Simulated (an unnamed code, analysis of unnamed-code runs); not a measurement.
# Al_Zn (+1) in a 56-atom cell of Al2ZnS4 (Fd-3m), part 2 of 2

How does the lattice of Al2ZnS4 (Fd-3m) respond to Al_Zn at charge +1, and which states lie at the filling edge? The model is a cell of 56 host atoms with 1 Zn taken out and 1 Al put in.

unnamed code; plane-wave PAW DFT, PBEsol; relaxation and single points of a defect supercell at fixed charge in a uniform background.

So far: Set-up; Relaxation, PBEsol.

### Step 3. Levels and charges at this geometry

Level of this step: plane-wave PAW DFT, PBEsol; single point of a charged defect supercell on the structure relaxed with PBEsol; PAW set soft_1 (unnamed code).

The relaxed structure is kept and the sampling changed to a 2×2×2 shifted mesh. This run also reports how far each state near the gap is spread.

The sampling is now a 2×2×2 shifted mesh.

qp1.point/input.yaml

```yaml
crystal:
  checkpoint: "../qp1.relax_smeared.run"
  host: checkpoint
total_charge: 1
basis:
  ecutwfc: 420
  xc_grid: 2
hamiltonian:
  xc: pbesol
  pseudopotentials: { kind: paw, paw: { folder: soft_1 }, xc_functional: pbe }
kpoints:
  mp_grid: { grid: [2, 2, 2], shift: [0.5, 0.5, 0.5] }
scf:
  occupations: { method: fermi_dirac, width: 0.01 }
  max_iter: 80
output:
  forces: true
  eigenvalues: true
  charged_corrections:
    epsilon: 6.54
    static_epsilon: 11.03
    defect_position: [0.75, 0.75, 0.25]
  eigenstates: { localisation: true }
  populations: true
  band_densities: [{ bands: [v1, v1] }, { bands: [c1, c1] }]
  write_density: true
  write_potential: true
  volumetric_format: npy
checkpoint:
  read: "../qp1.relax_smeared.run"
  write: "../qp1.point.run"
  compress: false
  write_wavefunctions: false
  write_every: 100000
```

On the command line:

```console
dft run input.yaml --threads 4 --pin off --max-ram 7536MiB --backend cpu --events-out ev --progress --plain --runs-dir out
```

Numbers of over 12 decimals in the logs are rounded to 6 here.

The log of the run:

```text
[...]
crystal.checkpoint: the structure is that of <dir>, a `relax` run, at its step 5: its result, under pbesol at a charge of 1 e; 56 atoms read, 0 with a starting moment; crystal.structure_sha256 for this input is
[...]
Crystal: 56 atoms, lattice volume = 992.076 Å³
Basis set: ecut = 420 eV, 19381 PW (Γ), exchange–correlation on 144×144×144 points (8 copies of the dense FFT grid, shifted against one another)
Bands: 219, of which v1, the nominal top of the filled ones, is band 163 counted from 1 (162 counted from 0)
Symmetry: 1 space group operations
[...]
k-points: 4 of 8 (time reversal used)
[...]
Stability of the state it starts from, as read at its close in the unpolarized treatment: not read negative (Ritz values of 1 − χ₀K, real part plus size of imaginary part, from 1.1 to 1.4, by its mixing steps under no symmetry)
[...]
iter 1 solved again at ethr=1.19e-5 eV; its pass at ethr=3.10e-3 eV (dr2=3.88e-2 eV) is discarded
[...]
SCF iter   8: F=-60268.144550 eV  HF=-60268.144550 eV  |F-HF|=1.19e-7  |Δ(HF+E_count)|=   2.22e-8  Δρ=3.81e-6  dr2=7.66e-8  ethr=3.07e-11  ⟨swp⟩=10.0  Hψ=6637  notcnv=0
SCF 1 converged in 8 iterations: F = -60268.144550 eV  dr2 = 7.66e-8
[...]
SCF converged after 8 iterations
Free energy (F): -60268.144550 eV
[...]
Internal energy: -60268.144550 eV  (E = F + TS)
E sigma→0 (E₀):  -60268.144550 eV
Fermi energy:    7.431477 eV
[...]
--- Forces (eV/Å), atoms counted from 1 ---
  atom   1  Al    -0.00447072    -0.00482442     0.00439656
  atom   2  Al     0.00133105    -0.00435913     0.00434317
  [... 17 atoms left out ...]
  atom  20  Al     0.00072972     0.00034374    -0.00035906
  [... 7 atoms left out ...]
  atom  28  S      0.01884616    -0.01847348    -0.01833060
  [... 1 atom left out ...]
  atom  30  S      0.02395728     0.01948314     0.01962846
  [... 5 atoms left out ...]
  atom  36  S      0.01899303     0.01817868     0.01909013
  [... 1 atom left out ...]
  atom  38  S      0.02400528    -0.01935898    -0.01901030
  atom  39  S      0.01972989    -0.02421132    -0.01977168
  [... 7 atoms left out ...]
  atom  47  S     -0.01973905    -0.02372387     0.01949291
  atom  48  S     -0.01954687    -0.01911105     0.02427932
  [... 3 atoms left out ...]
  atom  52  S     -0.01896813     0.01806929    -0.01880983
  [... 3 atoms left out ...]
  atom  56  S     -0.01952419    -0.01854189     0.01819048
  max |Σ_I F_I| component: 1.89e-6 eV/Å
--- Charged-cell corrections in eV (Makov–Payne, q = +1.000 e, ε = 6.540 of the electrons, 11.030 with the ions) ---
[...]
E_corr1          = +0.313185  (monopole, q²α_M/2εL)
  F Makov-Payne    = n/a  (the rows are of the electrons' constant alone; dft place-levels tells what screens the charge)
[...]
--- Band table (eV) ---
[...]
[... further k-points left out ...]
--- Löwdin populations: 56 sites ---
  site symbol       q [e]
     0     Al      2.5525
     1     Al      2.5476
  [... 17 atoms left out ...]
    19     Al      2.4282
  [... 7 atoms left out ...]
    27      S      6.2292
  [... 1 atom left out ...]
    29      S      6.4236
  [... 5 atoms left out ...]
    35      S      6.2292
  [... 1 atom left out ...]
    37      S      6.4236
    38      S      6.4236
  [... 7 atoms left out ...]
    46      S      6.4236
    47      S      6.4236
  [... 3 atoms left out ...]
    51      S      6.2292
  [... 3 atoms left out ...]
    55      S      6.2292
  spilling = 0.009745 (of n_electrons = 326.000000)
--- Band densities, each state counted as filled ---
  window                                       electrons  max residual (eV)  cut levels
  bands: [v1, v1]                               2.000000             2.4e-9           4
  bands: [c1, c1]                               2.000000             3.2e-4           0
```

The job ended after 79 s (4 threads of Arm Neoverse V2, shared host; peak memory 3.9 GiB).

In the SCF lines HF is the Harris–Foulkes energy and dr2 the Hartree energy of the density residual, in eV; the loop may stop once dr2 is under the threshold and the program's other checks hold. Hψ counts applications of the Hamiltonian.

Under PBEsol at a 2×2×2 shifted mesh the largest force component on this structure is 0.03 eV/Å.

From eigenstates.tsv, first k-point; energies on the run's zero. The participation number counts the atoms that a state is spread over, of 56; bands count from 0.

| spin | band | energy (eV) | occupation | participation | largest share on | share |
| --- | --- | --- | --- | --- | --- | --- |
| both | 157 | 5.652 | 2.00 | 35.8 | S31 | 0.04 |
| both | 158 | 5.901 | 2.00 | 32.2 | S41 | 0.07 |
| both | 159 | 5.901 | 2.00 | 32.1 | S37 | 0.07 |
| both | 160 | 5.952 | 2.00 | 35.7 | S30 | 0.04 |
| both | 161 | 6.066 | 2.00 | 39.8 | S53 | 0.04 |
| both | 162 | 6.066 | 2.00 | 39.8 | S27 | 0.04 |
| both | 163 | 8.790 | 0.00 | 39.0 | Al20 | 0.05 |
| both | 164 | 9.069 | 0.00 | 42.0 | Al16 | 0.05 |
| both | 165 | 9.069 | 0.00 | 42.0 | Al20 | 0.05 |
| both | 166 | 9.679 | 0.00 | 38.7 | Al20 | 0.07 |
| both | 167 | 9.764 | 0.00 | 33.1 | Zn24 | 0.06 |

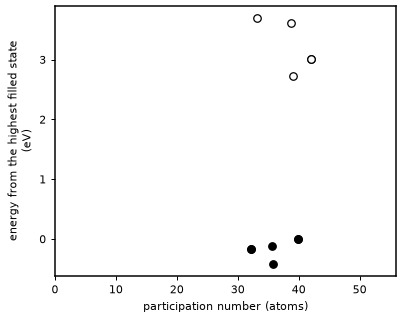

States next to the filling edge at the first k-point: energy against spread. Filled marks are occupied, open marks empty.

Under PBEsol at the first k-point of a 2×2×2 shifted mesh, the highest filled state is spread over 40 of 56 atoms, and the lowest empty one, 2.72 eV above it, is spread over 39 of 56 atoms.

Löwdin populations of the atoms near the centre, and their excess over far atoms of the same element, which can also hold differences between inequivalent host sites (the log counts sites from 0):

| atom | distance from the centre (Å) | electrons | excess |
| --- | --- | --- | --- |
| Al20 | 0.00 | 2.428 | -0.123 |
| S52 | 2.27 | 6.229 | -0.194 |
| S56 | 2.27 | 6.229 | -0.194 |
| S28 | 2.28 | 6.229 | -0.194 |
| S36 | 2.28 | 6.229 | -0.194 |
| S38 | 4.15 | 6.424 | 0.000 |
| S30 | 4.15 | 6.424 | 0.000 |
| S48 | 4.15 | 6.424 | 0.000 |

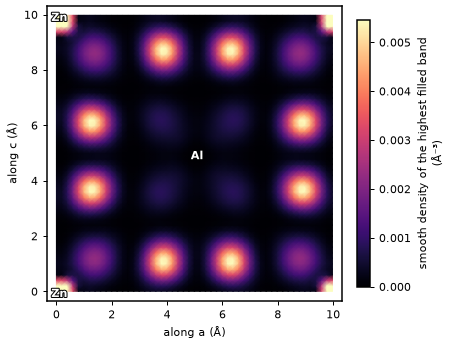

Smooth density of the highest filled band in the ac plane at fractional y = 0.750, through the centre, with atoms of Zn and Al within 0.45 Å of it.

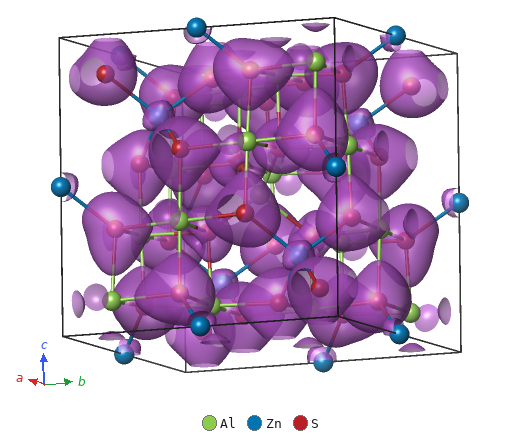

Surface of smooth density of the highest filled band = 0.0031 Å⁻³, which holds about 70 % of the integral of its size.

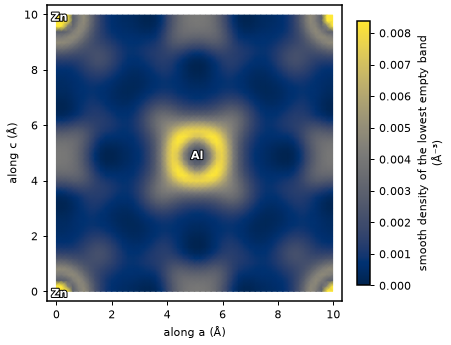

Smooth density of the lowest empty band in the ac plane at fractional y = 0.750, through the centre, with atoms of Zn and Al within 0.45 Å of it.

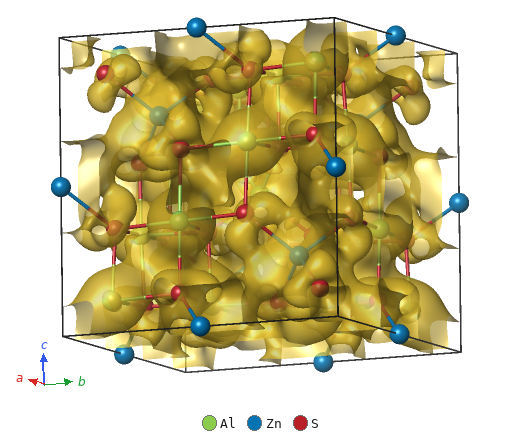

Surface of smooth density of the lowest empty band = 0.0019 Å⁻³, which holds about 70 % of the integral of its size.

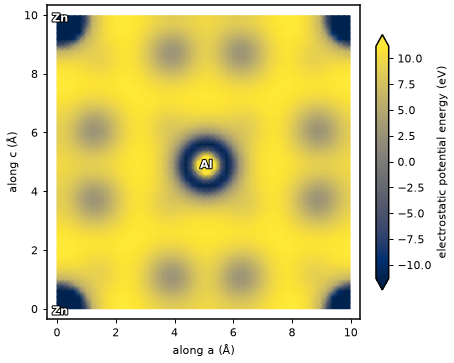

Electrostatic potential energy in the ac plane at fractional y = 0.750, through the centre, with atoms of Zn and Al within 0.45 Å of it. With pseudopotentials it is smooth inside the atoms' cores, unlike the true potential.

From the caveats of place-levels on the PBEsol run of this state at a 2×2×2 shifted mesh, each cut to its opening words:

- charge +1: how wide its charge is, is not read beside other atoms or cores, and a band state would take no correction

### Step 4. Outcome

```
charge                                                                 : +1
total moment                                                           : none, the run has no spin polarisation
energy gained in the first finished relaxation of this state as set up : 0.84 eV, from the randomly displaced start
largest displacement from the ideal sites                              : 0.04 Å
neighbours of Al20                                                     : S 2.27, S 2.27, S 2.27, S 2.27, S 4.16, S 4.16, S 4.16, S 4.16, S 4.16, S 4.16, S 4.16, S 4.16, S 4.16, S 4.16 Å
move of Al20 off its site                                              : 0.00 Å
highest filled state at the first k-point                              : spread over 40 of 56 atoms
lowest empty state at the first k-point                                : 2.72 eV above it, spread over 39 of 56 atoms
```

**Reading.** At charge +1 the cell relaxes by 0.84 eV from its start (a figure that depends in part on that start) in its first finished relaxation; after the last one (PBEsol) atoms stand up to 0.04 Å from the ideal sites; at the first k-point the highest filled state is spread over 40 of 56 atoms and the lowest empty one lies 2.72 eV above it. place-levels (PBEsol) holds charge +1 at 0 μB, and puts (+1/0) at 2.43 eV (with band filling) above the valence top, with a gap of 2.37 eV. The energy fell by 0.844 eV from the randomly displaced start; against the sites as typed, S36 ends farthest off, by 0.04 Å, once the mean shift is taken out. Against a neutral run at the same places, place-levels reads the difference in charge as wide (3.76 Å where it is widest against the cell, wide from 1.73 Å); the carrier so read can be that of either run. Limits: PBEsol makes the gap too small and tends to spread out bound carriers.

[Logs are printed without paths, hosts, clocks, repeated set-up lines and the standing remarks that a program may print on its own settings, such as how far it seeks lower states.]

[Hosts, paths, dates, database ids (printed as entryN), source tags and the programs' standing remarks are cut or masked in the printed files.]

[A defect's name tells the site on which it was built; relaxed atoms can leave that site.]

[For some hosts the program warned that the k-mesh of the response run may be too coarse for force constants and the static dielectric constant; such warnings are not shown here.]
